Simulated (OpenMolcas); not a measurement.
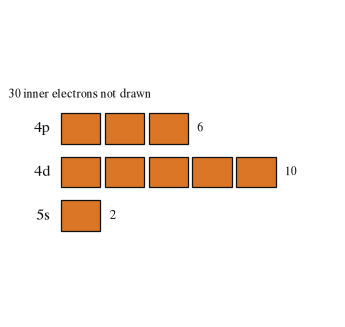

The outer shells of the leading configuration of the lowest level: a box for each of the 2l + 1 orbitals, shaded by the share of the shell that is filled, with the electron count at the right.

Sb³⁺: multiconfigurational calculation (part 1 of 2)

System: Sb³⁺.
Method: state-averaged RASSCF, active space 2 electrons in the shells 5s 5p 5d; RAS3 5d with at most 2 electrons, basis ANO-R2, X2C scalar Hamiltonian, spin-orbit coupling by RASSI with atomic mean-field integrals (OpenMolcas).

Results in brief:

- outcome: converged
- lowest level: 5s² ¹S₀
- first excited level: 5s 5p ³P°₀, 54,282 cm⁻¹
- energy of the lowest spin-free term: −6476.24864 hartree
- energy of the lowest spin-orbit level: −6476.24868 hartree
- largest spread among components of a term: 0.0 cm⁻¹
- hardware: 1 thread of Intel Xeon (Sapphire Rapids), 360 GiB of memory available, shared host
- wall time: 19 s

Notes:

Without dynamic correlation the gaps between configurations can be off by an electronvolt or more. Caveats: extra active shells serve correlation only, their own levels not computed; only configurations of the active space are included; levels of higher terms that fall inside the range are not drawn.

Input:
```
&GATEWAY
Coord
1

Sb 0.0 0.0 0.0
Basis=ANO-R2
Group=XYZ
NoMove
AngMom=0.0 0.0 0.0
AMFI
&SEWARD
&RASSCF
FileOrb=start.orb
Symmetry=1
Spin=3
nActEl=2 0 0
Inactive=14 9
Ras2=1 3
CIRoot=3 3 1
SDav=3
CIMx=300
Iter=120 100
PrWF=0.3
OrbListing=Nothing
MaxOrb=0
Atom
>>> COPY $Project.JobIph JOBPRE
&RASSCF
FileOrb=start.orb
Symmetry=1
Spin=3
nActEl=2 0 2
Inactive=14 9
Ras2=1 3
Ras3=5 0
CIRoot=3 3 1
SDav=18
CIMx=300
Iter=120 100
PrWF=0.3
OrbListing=Nothing
MaxOrb=0
Thrs=2.0e-7 1.0e-1 5.0e-4
Atom
>>> COPY $Project.JobIph JOB001
&RASSCF
FileOrb=start.orb
Symmetry=1
Spin=1
nActEl=2 0 2
Inactive=14 9
Ras2=1 3
Ras3=5 0
CIRoot=19 19 1
SDav=27
CIMx=300
Iter=120 100
PrWF=0.3
OrbListing=Nothing
MaxOrb=0
Thrs=2.0e-7 1.0e-1 5.0e-4
Atom
CIOnly
>>> COPY $Project.JobIph JOB002
&RASSCF
FileOrb=start.orb
Symmetry=2
Spin=3
nActEl=2 0 2
Inactive=14 9
Ras2=1 3
Ras3=5 0
CIRoot=3 3 1
SDav=18
CIMx=300
Iter=120 100
PrWF=0.3
OrbListing=Nothing
MaxOrb=0
Thrs=2.0e-7 1.0e-1 5.0e-4
Atom
>>> COPY $Project.JobIph JOB003
&RASSCF
FileOrb=start.orb
Symmetry=2
Spin=1
nActEl=2 0 2
Inactive=14 9
Ras2=1 3
Ras3=5 0
CIRoot=15 15 1
SDav=18
CIMx=300
Iter=120 100
PrWF=0.3
OrbListing=Nothing
MaxOrb=0
Thrs=2.0e-7 1.0e-1 5.0e-4
Atom
CIOnly
>>> COPY $Project.JobIph JOB004
&RASSI
NrOfJobIphs=4 3 7 3 3
1 2 3
1 2 3 4 5 6 7
1 2 3
1 2 3
IphNames
JOB001
JOB002
JOB003
JOB004
EJob
SpinOrbit
DIPRint=1.0
SOCoupling=1000.0
Subsets=2
MEES
Property=10
'ANGMOM' 1 'ANGMOM' 2 'ANGMOM' 3 'MLTPL  1' 1 'MLTPL  1' 2 'MLTPL  1' 3
'AMFI' 1 'AMFI' 2 'AMFI' 3 'MLTPL  2' 6
SOProperty=3
'ANGMOM' 1 'ANGMOM' 2 'ANGMOM' 3
```

The file start.orb holds starting orbitals from an earlier step. A driver script formed the levels outside the program, from RASSI's spin-orbit matrix and the active-space energies, averaged over the components of each term or state.

Launched with:
```bash
OMP_NUM_THREADS=1 MOLCAS_MEM=2252 MOLCAS_PROJECT=a pymolcas a.inp > a.log  # once for each step of the input, in one work folder
```

The program's output (extracts):
```
--- SEWARD ---
Basis set label: SB.ANO-R...7S6P4D2F1G.

      Electronic valence basis set:
      ------------------
      Associated Effective Charge  51.000000 au
      Associated Actual Charge     51.000000 au
      Nuclear Model: Finite nucleus - Gaussian distribution
        Gaussian exponent, Xi/bohr**(-2):  1.89752E+08

      Shell  nPrim  nBasis  Cartesian Spherical Contaminant
         s      23       7        X
         p      18       6        X
         d      12       4                 X
         f       6       2                 X
         g       5       1                 X
                  Relativistic X2C integrals
                  Atomic mean-field integrals
--- RASSCF ---
Wave function specifications:
      -----------------------------

      Number of closed shell electrons          46
      Number of electrons in active shells       2
      Max number of holes in RAS1 space          0
      Max nr of electrons in RAS3 space          2
      Number of inactive orbitals               23
      Number of active orbitals                  9
      Number of secondary orbitals              36
      Spin quantum number                      1.0
      State symmetry                             1
Orbital specifications:
      -----------------------

      Symmetry species                           1   2
                                                ag  au
      Frozen orbitals                            0   0
      Inactive orbitals                         14   9
      Active orbitals                            6   3
      RAS1 orbitals                              0   0
      RAS2 orbitals                              1   3
      RAS3 orbitals                              5   0
      Secondary orbitals                        16  20
      Deleted orbitals                           0   0
      Number of basis functions                 36  32
      Number of CSFs                            18
      Number of root(s) required                 3
      Iter CI   SX   CI       RASSCF       Energy    max ROT     max BLB   max BLB  Level Ln srch  Step   QN
          iter iter root      energy       change     param      element    value   shift minimum  type update
 Nr of preliminary CI iterations:   1
 ###############################################################################
 ###############################################################################
 ###                                                                         ###
 ###                                                                         ###
 ###    WARNING: Problems in orbital optimization.                           ###
 ###                                                                         ###
 ###                                                                         ###
 ###############################################################################
 ###############################################################################
  Warning: In symmetry  1, orbital p=  15 has diagonal density matrix element D(p,p) close to zero. D(p,p)=  8.965124E-25
      Total energies have been shifted. Add                -6000.00 au
        ...
 ###############################################################################
 ###############################################################################
  Warning: In symmetry  1, orbital p=  15 has diagonal density matrix element D(p,p) close to zero. D(p,p)=  2.798558E-24
        4   1    3    0  -475.57198276   -1.91E-11  -7.04E-07   12  15 2 -5.49E-07   0.50   0.00    SX    NO
      Convergence after  4 iterations
        5   1    3    0  -475.57198276    2.73E-12  -7.04E-07   12  15 2 -2.27E-07   0.50   0.00    SX    NO
      Natural orbitals and occupation numbers for root  1
      sym 1:   0.000000   0.003880  -0.000000   0.000970   0.003880   0.000970
      sym 2:   0.995151   0.995151  -0.000000
      Natural orbitals and occupation numbers for root  2
      sym 1:   0.000000   0.003880   0.000000   0.003880   0.000970   0.000970
      sym 2:   0.995151   0.000000   0.995151
      Natural orbitals and occupation numbers for root  3
      sym 1:   0.000000   0.000000   0.003880   0.000970   0.000970   0.003880
      sym 2:   0.000000   0.995151   0.995151
::    RASSCF root number  1 Total energy:  -6475.57198276
::    RASSCF root number  2 Total energy:  -6475.57198276
::    RASSCF root number  3 Total energy:  -6475.57198276
--- RASSCF ---
Wave function specifications:
      -----------------------------

      Number of closed shell electrons          46
      Number of electrons in active shells       2
      Max number of holes in RAS1 space          0
      Max nr of electrons in RAS3 space          2
      Number of inactive orbitals               23
      Number of active orbitals                  9
      Number of secondary orbitals              36
      Spin quantum number                      0.0
      State symmetry                             1
Orbital specifications:
      -----------------------

      Symmetry species                           1   2
                                                ag  au
      Frozen orbitals                            0   0
      Inactive orbitals                         14   9
      Active orbitals                            6   3
      RAS1 orbitals                              0   0
      RAS2 orbitals                              1   3
      RAS3 orbitals                              5   0
      Secondary orbitals                        16  20
      Deleted orbitals                           0   0
      Number of basis functions                 36  32
      Number of CSFs                            27
      Number of root(s) required                19
      Iter CI   SX   CI       RASSCF       Energy    max ROT     max BLB   max BLB  Level Ln srch  Step   QN
          iter iter root      energy       change     param      element    value   shift minimum  type update
 Nr of preliminary CI iterations:   1
        1   1    0    0 -6475.12319865    0.00E+00   0.00E+00   18  25 1 -4.58E-02*  0.00   0.00    SX    NO
      Natural orbitals and occupation numbers for root  1
      sym 1:   1.931225   0.000210   0.000210   0.000210   0.000210   0.000210
      sym 2:   0.022574   0.022574   0.022574
      Natural orbitals and occupation numbers for root  2
      sym 1:   0.204229   0.000103   0.000967   0.000439   0.181207   0.000688
      sym 2:   1.033306   0.109965   0.469097
      Natural orbitals and occupation numbers for root  3
      sym 1:   0.202391   0.000475   0.000063   0.183258   0.000934   0.000511
      sym 2:   0.998347   0.546444   0.067577
::    RASSCF root number  1 Total energy:  -6476.24864048
::    RASSCF root number  2 Total energy:  -6475.58282711
::    RASSCF root number  3 Total energy:  -6475.58282711
::    RASSCF root number  4 Total energy:  -6475.58282711
::    RASSCF root number  5 Total energy:  -6475.58282711
::    RASSCF root number  6 Total energy:  -6475.58282711
::    RASSCF root number  7 Total energy:  -6475.44368168
::    RASSCF root number  8 Total energy:  -6475.27361391
::    RASSCF root number  9 Total energy:  -6475.27361391
::    RASSCF root number 10 Total energy:  -6475.27361391
::    RASSCF root number 11 Total energy:  -6475.27361391
::    RASSCF root number 12 Total energy:  -6475.27361391
::    RASSCF root number 13 Total energy:  -6474.48212498
::    RASSCF root number 14 Total energy:  -6474.48212498
::    RASSCF root number 15 Total energy:  -6474.48212498
::    RASSCF root number 16 Total energy:  -6474.48212498
::    RASSCF root number 17 Total energy:  -6474.48212498
::    RASSCF root number 18 Total energy:  -6474.47781114
::    RASSCF root number 19 Total energy:  -6474.47781114
--- RASSCF ---
Wave function specifications:
      -----------------------------

      Number of closed shell electrons          46
      Number of electrons in active shells       2
      Max number of holes in RAS1 space          0
      Max nr of electrons in RAS3 space          2
      Number of inactive orbitals               23
      Number of active orbitals                  9
      Number of secondary orbitals              36
      Spin quantum number                      1.0
      State symmetry                             2
Orbital specifications:
      -----------------------

      Symmetry species                           1   2
                                                ag  au
      Frozen orbitals                            0   0
      Inactive orbitals                         14   9
      Active orbitals                            6   3
      RAS1 orbitals                              0   0
      RAS2 orbitals                              1   3
      RAS3 orbitals                              5   0
      Secondary orbitals                        16  20
      Deleted orbitals                           0   0
      Number of basis functions                 36  32
      Number of CSFs                            18
      Number of root(s) required                 3
      Iter CI   SX   CI       RASSCF       Energy    max ROT     max BLB   max BLB  Level Ln srch  Step   QN
          iter iter root      energy       change     param      element    value   shift minimum  type update
 Nr of preliminary CI iterations:   1
      Total energies have been shifted. Add                -6000.00 au
        1   1    3    0  -475.98059481    0.00E+00  -3.32E-07   15  22 1  1.22E-07   0.00   0.00    SX    NO
        2   1    1    0  -475.98059481   -9.09E-12   0.00E+00   11  26 1 -2.78E-08   0.00   0.00    SX    NO
        3   1    1    0  -475.98059481   -9.09E-13   0.00E+00   11  26 1 -2.78E-08   0.00   0.00    SX    NO
        4   1    1    0  -475.98059481    4.55E-12   0.00E+00   11  26 1 -2.78E-08   0.00   0.00    SX    NO
      Convergence after  4 iterations
        5   1    1    0  -475.98059481   -2.73E-12   0.00E+00   11  26 1 -2.78E-08   0.00   0.00    SX    NO
      Natural orbitals and occupation numbers for root  1
      sym 1:   0.997274  -0.000000  -0.000000   0.001363  -0.000000   0.001363
      sym 2:   0.001363   0.997274   0.001363
      Natural orbitals and occupation numbers for root  2
      sym 1:   0.997274   0.001363  -0.000000   0.000000   0.000000   0.001363
      sym 2:   0.997274   0.001363   0.001363
      Natural orbitals and occupation numbers for root  3
      sym 1:   0.997274   0.001363   0.000000   0.001363   0.000000   0.000000
      sym 2:   0.001363   0.001363   0.997274
::    RASSCF root number  1 Total energy:  -6475.98059481
::    RASSCF root number  2 Total energy:  -6475.98059481
::    RASSCF root number  3 Total energy:  -6475.98059481
```

(Continued in part 2.)
